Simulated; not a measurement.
# CaO (Fm-3m): the host for defect calculations

Aim: the runs on the perfect crystal CaO (Fm-3m) that a defect calculation needs first.

Calculated with an electronic-structure code; plane-wave PAW DFT, PBEsol; relaxation of the host's cell and atoms, in the first sound run; inputs show where later runs differ.

## (1) Set-up

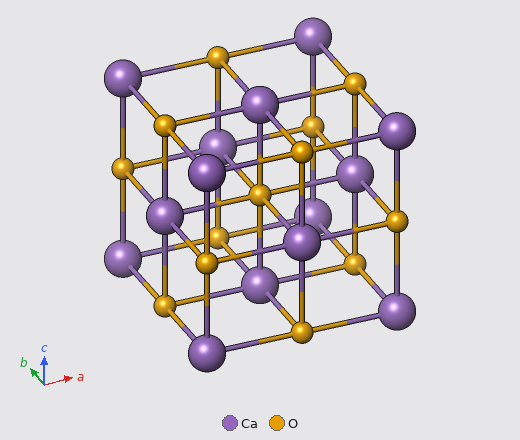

The cell as given, from a free direction (calcium purple, oxygen orange). This picture shows the conventional cell, with its axes. Some periodic images of atoms are drawn too.

## (2) Host cell relaxation

Cell and atoms are relaxed together, until forces and stress fall under their thresholds.

cell/input.yaml

```yaml
crystal:
  lattice:
    - [0.0, 2.4035557, 2.4035557]
    - [2.4035557, 0.0, 2.4035557]
    - [2.4035557, 2.4035557, 0.0]
  atoms:
    - { symbol: Ca, position: [0.0, 0.0, 0.0] }
    - { symbol: O, position: [0.5, 0.5, 0.5] }
basis:
  ecutwfc: 420
  xc_grid: 2
hamiltonian:
  xc: pbesol
kpoints:
  mp_grid: { grid: [10, 10, 10] }
scf:
  occupations: { method: fixed }
  max_iter: 100
relax:
  f_tol: 0.005
  max_steps: 60
  cell: {}
output:
  forces: true
  stress: true
checkpoint:
  write: "../cell.run"
  compress: false
  write_wavefunctions: false
  write_every: 100000
```

Started as:

```sh
$ dft run input.yaml --threads 2 --pin off --max-ram 3768MiB --backend cpu --events-out ev --progress --plain --runs-dir out
```

Numbers of over 12 decimals in the logs are rounded to 6 here.

Log:

```text
[... repeated set-up lines and file paths are left out, and long positions are rounded to six places ...]
Engine: dft, aarch64-unknown-linux-gnu
Pseudopotentials: kind: paw
Pseudopotential: Ca, paw, valence charge 10, recommended cutoff 420 eV (normal), Ca.paw
Pseudopotential: O, paw, valence charge 6, recommended cutoff 420 eV (normal), O.paw
Functional definition: PBEsol
  exchange = pbesol_x
  correlation = pbesol_c
Crystal: 2 atoms, lattice volume = 27.771 Å³
Basis set: ecut = 420 eV, 537 PW (Γ), exchange–correlation on 48×48×48 points (8 copies of the dense FFT grid, shifted against one another)
Bands: 12, of which v1, the nominal top of the filled ones, is band 8 counted from 1 (7 counted from 0)
Symmetry: 48 space group operations
Space group: Fm-3m (ITA 225), of the structure as read, at distance tolerance 3.0e-5 Å
k-points: 47 of 1000
Non-local potential: Ca, projectors of the file, l = 0: 3, l = 1: 2, l = 2: 2
Non-local potential: O, projectors of the file, l = 0: 2, l = 1: 2, l = 2: 1
PAW form: soft (Blöchl's): semilocal exchange-correlation on the pseudo side does not see the compensation charge
PAW frozen core: Ca, regenerated for the run's functional, and the local potential with it (the file was generated under x = pbe(κ = 0.804, μ = 0.219515), c = pbe(β = 0.066725))
PAW frozen core: O, regenerated for the run's functional, and the local potential with it (the file was generated under x = pbe(κ = 0.804, μ = 0.219515), c = pbe(β = 0.066725))
PAW one-centre angular grid: Ca, 110 points (default); XC on 64 Gauss nodes
PAW one-centre angular grid: O, 110 points (default); XC on 64 Gauss nodes
Initial density: superposition of atomic densities (neutral atoms: chi_scale 0, normalization atom), corrected by the library's trained network
Initial wavefunctions: pseudopotential atomic-orbital guess
Functional: x = pbesol(κ = 0.804, μ = 0.123457), c = pbesol(β = 0.046)
SCF iter   1: F=—  HF=-2358.112532 eV  |F-HF|=—  |Δ(HF+E_count)|=         —  Δρ=1.41e-2  dr2=4.92e-2  ethr=1.77e-3  ⟨swp⟩=4.5  Hψ=3297  notcnv=0  defer=10
preconditioner: auto → none  [insulator: Δε(μ)=3.344 eV  Ē_g=17.930 eV  n_scr=8 (ndim 8)  ℏωp=26.4 eV  f_vac=0.000  ε∞_Penn≈3.2]
SCF iter   2: F=—  HF=-2358.106288 eV  |F-HF|=—  |Δ(HF+E_count)|=   6.24e-3  Δρ=1.13e-2  dr2=3.03e-2  ethr=3.08e-4  ⟨swp⟩=2.0  Hψ=1220  notcnv=0  defer=85
SCF iter   3: F=—  HF=-2358.098999 eV  |F-HF|=—  |Δ(HF+E_count)|=   7.29e-3  Δρ=1.30e-3  dr2=4.45e-4  ethr=1.89e-4  ⟨swp⟩=2.0  Hψ=801  notcnv=0  defer=92
SCF iter   4: F=—  HF=-2358.098924 eV  |F-HF|=—  |Δ(HF+E_count)|=   7.51e-5  Δρ=4.12e-4  dr2=1.86e-5  ethr=2.78e-6  ⟨swp⟩=2.9  Hψ=1009  notcnv=0  defer=92
SCF iter   5: F=—  HF=-2358.098935 eV  |F-HF|=—  |Δ(HF+E_count)|=   1.11e-5  Δρ=1.60e-4  dr2=7.24e-6  ethr=1.16e-7  ⟨swp⟩=2.0  Hψ=749  notcnv=0
SCF iter   6: F=—  HF=-2358.098934 eV  |F-HF|=—  |Δ(HF+E_count)|=   1.31e-6  Δρ=4.44e-5  dr2=5.52e-7  ethr=4.53e-8  ⟨swp⟩=2.0  Hψ=658  notcnv=0
SCF iter   7: F=-2358.098934 eV  HF=-2358.098934 eV  |F-HF|=9.93e-9  |Δ(HF+E_count)|=   1.03e-7  Δρ=6.79e-6  dr2=1.28e-8  ethr=6.25e-10  ⟨swp⟩=4.2  Hψ=1695  notcnv=0
SCF 1 converged in 7 iterations: F = -2358.098934 eV  dr2 = 1.28e-8
  greatest PAW one-centre occupation: 0.996 electrons in one spin orbital (limit 2), on the Ca atom at site 0 (counted from 0), in its partial waves of l = 0
relax step   1: F+E_penalty+E_count = -2358.09893350 eV  Δ(F+E_penalty+E_count) = +0.000e0 eV  max|allowed force component| = 7.691e-30 eV/Å  Δτ_max = 0.0000 Å  P = -2.743 GPa  Ω = 27.771 Å³  (7 SCF iters, dr2 threshold 1.00e-7 eV, accepted)
[... the SCF cycles and remarks between the steps are left out from here to the last step ...]
relax step   2: F+E_penalty+E_count = -2358.10670562 eV  Δ(F+E_penalty+E_count) = -7.772e-3 eV  max|allowed force component| = 6.337e-29 eV/Å  Δτ_max = 0.0000 Å  P = +0.614 GPa  Ω = 26.971 Å³  energy of the carried Pulay correction = +2.253e-3 eV  (5 SCF iters, dr2 threshold 2.00e-7 eV, accepted)
relax step   3: F+E_penalty+E_count = -2358.10656049 eV  Δ(F+E_penalty+E_count) = +1.451e-4 eV  max|allowed force component| = 4.700e-30 eV/Å  Δτ_max = 0.0000 Å  P = -0.024 GPa  Ω = 27.114 Å³  energy of the carried Pulay correction = +1.846e-3 eV  (5 SCF iters, dr2 threshold 2.00e-7 eV, accepted)
relax step   4: F+E_penalty+E_count = -2358.10490603 eV  Δ(F+E_penalty+E_count) = +1.654e-3 eV  max|allowed force component| = 6.245e-30 eV/Å  Δτ_max = 0.0000 Å  P = -0.134 GPa  Ω = 27.114 Å³  stress off target by 1.34e-1 GPa  SCF on the basis re-selected at this cell (its energy is not comparable with the rows above)  (6 SCF iters)
relax step   5: F+E_penalty+E_count = -2358.10500491 eV  Δ(F+E_penalty+E_count) = -9.888e-5 eV  max|allowed force component| = 3.340e-29 eV/Å  Δτ_max = 0.0000 Å  P = -0.003 GPa  Ω = 27.084 Å³  energy of the carried Pulay correction = +8.592e-5 eV  (3 SCF iters, dr2 threshold 4.52e-8 eV, accepted)
iter 1 solved again at ethr=2.88e-6 eV; its pass at ethr=3.10e-3 eV (dr2=4.60e-4 eV) is discarded
SCF iter   1: F=—  HF=-2358.104869 eV  |F-HF|=—  |Δ(HF+E_count)|=         —  Δρ=1.12e-5  dr2=7.68e-9  ethr=2.88e-6  ⟨swp⟩=2.2  Hψ=4620  notcnv=0  defer=76
eigensolver tolerance schedule: the retry pair's looser diagonalisation over-reported the residual by 59952.67 of it (diagonalisation noise at an unbounded share of the residual, at the tolerance the schedule requests for it); [...]
SCF iter   2: F=—  HF=-2358.104878 eV  |F-HF|=—  |Δ(HF+E_count)|=   8.94e-6  Δρ=5.66e-6  dr2=3.00e-9  ethr=4.80e-11  ⟨swp⟩=2.8  Hψ=1037  notcnv=0  defer=11
SCF iter   3: F=—  HF=-2358.104878 eV  |F-HF|=—  |Δ(HF+E_count)|=   5.07e-9  Δρ=5.44e-6  dr2=7.05e-9  ethr=1.87e-11  ⟨swp⟩=2.0  Hψ=752  notcnv=0  defer=11  recentre
SCF iter   4: F=-2358.104878 eV  HF=-2358.104878 eV  |F-HF|=4.55e-12  |Δ(HF+E_count)|=   1.63e-9  Δρ=3.57e-7  dr2=1.37e-11  ethr=1.00e-12  ⟨swp⟩=4.4  Hψ=2617  notcnv=0
SCF 6 converged in 4 iterations: F = -2358.104878 eV  dr2 = 1.37e-11
relax step   6: F+E_penalty+E_count = -2358.10487780 eV  Δ(F+E_penalty+E_count) = +1.271e-4 eV  max|allowed force component| = 4.812e-29 eV/Å  Δτ_max = 0.0000 Å  P = -0.006 GPa  Ω = 27.084 Å³  stress off target by 5.99e-3 GPa  SCF on the basis re-selected at this cell (its energy is not comparable with the rows above)  (4 SCF iters)
basis re-selected at this cell: Δ(F+E_penalty+E_count) = +1.271e-4 eV, ΔP = -0.003 GPa vs the last step (what re-selecting the basis moved, of the pressure what is left beyond the Pulay correction that the steps carried, after the strain that the cell walked [...]
SCF converged after 4 iterations
Free energy (F): -2358.104878 eV
Harris-Foulkes:  -2358.104878 eV  (|F-HF|=4.55e-12)
Internal energy: -2358.104878 eV  (E = F + TS)
E sigma→0 (E₀):  -2358.104878 eV
Fermi energy:    7.812329 eV
--- Per-component energies (eV) ---
  E_band       = -96.844124
  E_kinetic    = 455.580364
  E_local      = -877.080398  (includes V_loc(G=0)·N_el)
  E_nonlocal   = 112.866703
  E_hartree    = 289.352849
  E_xc         = -210.709549
  E_vxc        = -266.547980  (∫ρ·V_xc dr)
  E_paw        = -989.035943  (= ΣΔE_a)
  E_vpaw       = -100.370819  (= ΣTr[D̂ρ^β])
  E_aug_tail   = 0.002397  (compensation charges beyond the density's cutoff)
  E_ewald      = -1139.235382
  E_core_change = 0.154082  (= ΣΔE_core)
  E_smearing   = -0.000000  (= −TS)
  E_closure    = 0.000000  (closes the sum)
  Σ components = -2358.104878   (vs F -2358.104878, Δ=0.00e0)
--- Forces (eV/Å), atoms counted from 1 ---
  atom   1  Ca    -0.00000000     0.00000000     0.00000000
  atom   2  O      0.00000000    -0.00000000     0.00000000
  max |Σ_I F_I| component: 8.89e-29 eV/Å
--- Stress (GPa, compression-positive) ---
       -0.005990      -0.000000      -0.000000
       -0.000000      -0.005990      -0.000000
       -0.000000      -0.000000      -0.005990
  P = ⅓ Tr σ = -0.0060 GPa (-0.060 kbar)
--- Relaxed structure (4 steps of the walk, 4 accepted, 2 SCFs on fresh bases) ---
  F+E_penalty+E_count = -2358.10487780 eV   max|allowed force component| = 4.812e-29 eV/Å   (the final SCF, on the basis selected at the relaxed cell)
  cell:  # Å, volume = 27.0840 Å³
    - [0, 2.383569, 2.383569]
    - [2.383569, 0, 2.383569]
    - [2.383569, 2.383569, 0]
  atoms:
    - { symbol: Ca, position: [0, 0, 0] }
    - { symbol: O, position: [0.500000, 0.500000, 0.500000] }
```

It took 5.2 s on 2 threads of Arm Neoverse N1, shared host; peak memory 0.28 GiB.

Step by step:

```csv
step,energy less that of the first step (eV),largest force component (eV/Å),pressure (GPa),volume (Å³)
1,0.0000,0.0000,-2.74,27.77
2,-0.0078,0.0000,0.61,26.97
3,-0.0076,0.0000,-0.02,27.11
4,-0.0060,0.0000,-0.13,27.11
5,-0.0061,0.0000,0.00,27.08
6*,-0.0059,0.0000,-0.01,27.08
```

Relaxation steps marked * repeat the geometry before them on a plane-wave basis chosen anew for their cell, so energy and pressure can jump there. The log counts 2 steps on a newly chosen plane-wave basis, not all of them marked here; energy and pressure can jump at such steps.

The run keeps the 48 symmetry operations that it works with, so distortions that break them were not tested.

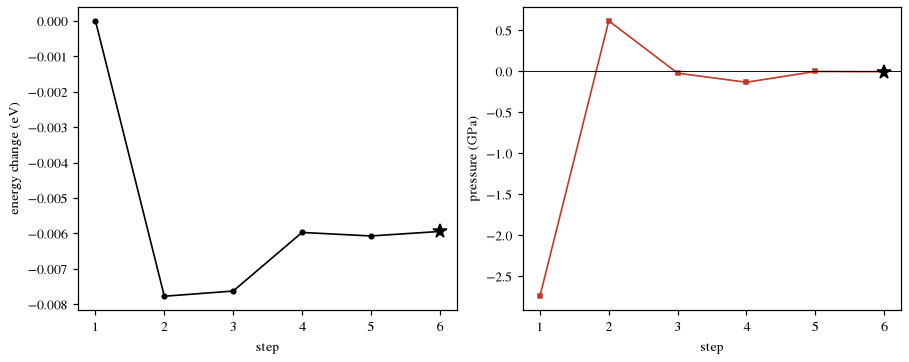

Energy and pressure along the relaxation. Stars mark steps on a basis chosen anew.

```csv
"conventional cell, symmetrised",before,after,change
a (Å),4.807,4.767,-0.8 %
b (Å),4.807,4.767,-0.8 %
c (Å),4.807,4.767,-0.8 %
volume (Å³/atom),13.89,13.54,-2.5 %
```

The relaxed structure:

```xyz
2
Lattice="0.0000 2.3836 2.3836 2.3836 0.0000 2.3836 2.3836 2.3836 0.0000" Properties=species:S:1:pos:R:3 pbc="T T T"
Ca    0.0000    0.0000    0.0000
O     2.3836    2.3836    2.3836
```

This step gave:

| Quantity | Value |
| --- | --- |
| pressure | -0.005990 GPa |

The relaxation ends with a pressure of -0.01 GPa.

## (3) Dielectric tensors of the host

The response to a uniform electric field gives the electronic dielectric tensor.

This step: plane-wave PAW DFPT, PBEsol; dielectric tensors, Born charges and zone-centre modes of the host.

eps/input.yaml

```yaml
crystal:
  lattice:
    - [0.0, 2.3835690727, 2.3835690727]
    - [2.3835690727, 0.0, 2.3835690727]
    - [2.3835690727, 2.3835690727, 0.0]
  atoms:
    - { symbol: Ca, position: [0.0, 0.0, 0.0] }
    - { symbol: O, position: [0.5, 0.5, 0.5] }
basis:
  ecutwfc: 420
hamiltonian:
  xc: pbesol
kpoints:
  mp_grid: { grid: [9, 9, 9] }
scf:
  occupations: { method: fixed }
  max_iter: 100
phonons:
  method: dfpt
  dielectric: true
  rigid_motions: translations
```

Log:

```text
[...]
Crystal: 2 atoms, lattice volume = 27.084 Å³
Basis set: ecut = 420 eV, 531 PW (Γ), exchange–correlation on 48×48×48 points (8 copies of the dense FFT grid, shifted against one another)
Bands: 12, of which v1, the nominal top of the filled ones, is band 8 counted from 1 (7 counted from 0)
Symmetry: 48 space group operations
k-points: 75 of 729 (irreducible under 8 space group operations, time reversal used)
[...]
SCF iter   1: F=—  HF=-2358.118657 eV  |F-HF|=—  |Δ(HF+E_count)|=         —  Δρ=1.45e-2  dr2=5.06e-2  ethr=1.77e-3  ⟨swp⟩=4.7  Hψ=5327  notcnv=0  defer=24
[...]
SCF iter   8: F=-2358.104948 eV  HF=-2358.104948 eV  |F-HF|=3.41e-11  |Δ(HF+E_count)|=   1.89e-9  Δρ=4.31e-7  dr2=4.48e-11  ethr=1.00e-12  ⟨swp⟩=5.1  Hψ=4635  notcnv=0
SCF 1 converged in 8 iterations: F = -2358.104948 eV  dr2 = 4.48e-11
[...]
NSCF: frozen V_eff on 5 k-points
DFPT response loops at Γ: preconditioner auto → none (the input reference at scf.mixing.eps_inf says where Resta's filter doesn't serve); β = 0.50; Broyden in place of MSR1
SCF converged after 8 iterations
Free energy (F): -2358.104948 eV
[...]
Internal energy: -2358.104948 eV  (E = F + TS)
E sigma→0 (E₀):  -2358.104948 eV
Fermi energy:    7.812359 eV
[...]
--- Band table (eV; the first three rows and the last of 75) ---
  k-point 0: bands = [... 4 lower, -7.6641, 7.8124, 7.8124, 7.8124, 12.5917, 14.0789, 14.0789, 14.0789]
  k-point 1: bands = [... 4 lower, -7.4546, 7.3603, 7.6342, 7.6342, 13.1571, 14.0338, 14.2986, 14.2986]
  [... further k-points left out ...]
--- Phonons (Γ-DFPT): 2 representative perturbations + reference, on 75 of 729 k-points (Σ response iterations 7) ---
  k mesh reduced under 8 symmetry operations, with k and −k counted as one. Each operation leaves every solved perturbation unchanged. A smaller set is not considered because the run solves the response to a homogeneous field
  ASR residual: 3.677e-4 → 0.000e0 eV/Å²; symmetrization residual: 1.343e-7 eV/Å²
  ASR residual per site (eV/Å²): 1.60e-4 3.68e-4
  Γ frequencies (cm⁻¹): 0.00 0.00 0.00 272.93 272.93 272.93
  ε∞ (high-frequency dielectric tensor):
        3.855419     0.000000     0.000000
        0.000000     3.855419    -0.000000
       -0.000000     0.000000     3.855419
  ε⁰ (static dielectric tensor: ions relaxed, cell fixed):
       15.740937     0.000000    -0.000000
        0.000000    15.740937    -0.000000
       -0.000000    -0.000000    15.740937
  ε⁰ − ε∞ (ionic part):
       11.885518     0.000000    -0.000000
        0.000000    11.885518    -0.000000
       -0.000000    -0.000000    11.885518
  softest optical mode at Γ: 272.93 cm⁻¹; the repairs (sum rule, projections) moved no ω² at Γ by more than (2.50 cm⁻¹)²
  Born effective charges Z* (e; rows j = field, columns β = displacement):
    site 0:
         2.36053    0.00000   -0.00000
         0.00000    2.36053   -0.00000
         0.00000   -0.00000    2.36053
    site 1:
        -2.36053   -0.00000    0.00000
        -0.00000   -2.36053    0.00000
         0.00000    0.00000   -2.36053
  Z* charge neutrality: 7.197e-6 e pre-enforcement
  k-mesh period / interband length: 30.3 Å / 1.39 Å = 21.85 at k = (0.0000, 0.0000, 0.0000), direct gap 4.779 eV — 14 or more, which is no proof of convergence
  optical modes at Γ without the LO–TO term, one row a degenerate level:
      ω (cm⁻¹)  modes    IR ((D/Å)²/amu)
        272.93      3            33.7279
  optical modes at Γ + LO–TO along q̂ = [1.0000, 0.0000, 0.0000]:
      ω (cm⁻¹)  modes    IR ((D/Å)²/amu)
        272.93      2            22.4853
        551.48      1            11.2426
  optical modes at Γ + LO–TO along q̂ = [0.0000, 1.0000, 0.0000]:
      ω (cm⁻¹)  modes    IR ((D/Å)²/amu)
        272.93      2            22.4853
        551.48      1            11.2426
  optical modes at Γ + LO–TO along q̂ = [0.0000, 0.0000, 1.0000]:
      ω (cm⁻¹)  modes    IR ((D/Å)²/amu)
        272.93      2            22.4853
        551.48      1            11.2426
```

The job ended after 11 s (2 threads; peak memory 0.37 GiB).

In the SCF lines HF is the Harris–Foulkes energy and dr2 the Hartree energy of the density residual, in eV; the loop may stop once dr2 is under the threshold and the program's other checks hold. Hψ counts applications of the Hamiltonian.

Electronic dielectric tensor:

```
3.86 0.00 0.00
0.00 3.86 0.00
0.00 0.00 3.86
```

Static dielectric tensor:

```
15.74  0.00  0.00
 0.00 15.74  0.00
 0.00  0.00 15.74
```

The electronic dielectric tensor is isotropic, 3.86. The static dielectric tensor is isotropic, 15.74.

## (4) Outcome

| Quantity | Value |
| --- | --- |
| primitive cell vectors, lengths | 3.371, 3.371, 3.371 Å |
| electronic dielectric constant | 3.86 |
| static dielectric constant | 15.74 |
| gap on the k-mesh of the response run (PBEsol) | 3.60 eV |

**Reading.** The cell shrank by 2.5 % in volume. The k-mesh can miss the band edges, so this gap is an upper bound at this level. All at zero temperature.

[Logs are printed without paths, hosts, clocks, repeated set-up lines and the standing remarks that a program may print on its own settings, such as how far it seeks lower states.]

[Hosts, paths, dates, database ids (printed as entryN), source tags and the programs' standing remarks are cut or masked in the printed files.]

[Runs of the host that timed out are not shown.]

[For some hosts the program warned that the k-mesh of the response run may be too coarse for force constants and the static dielectric constant; such warnings are not always shown.]
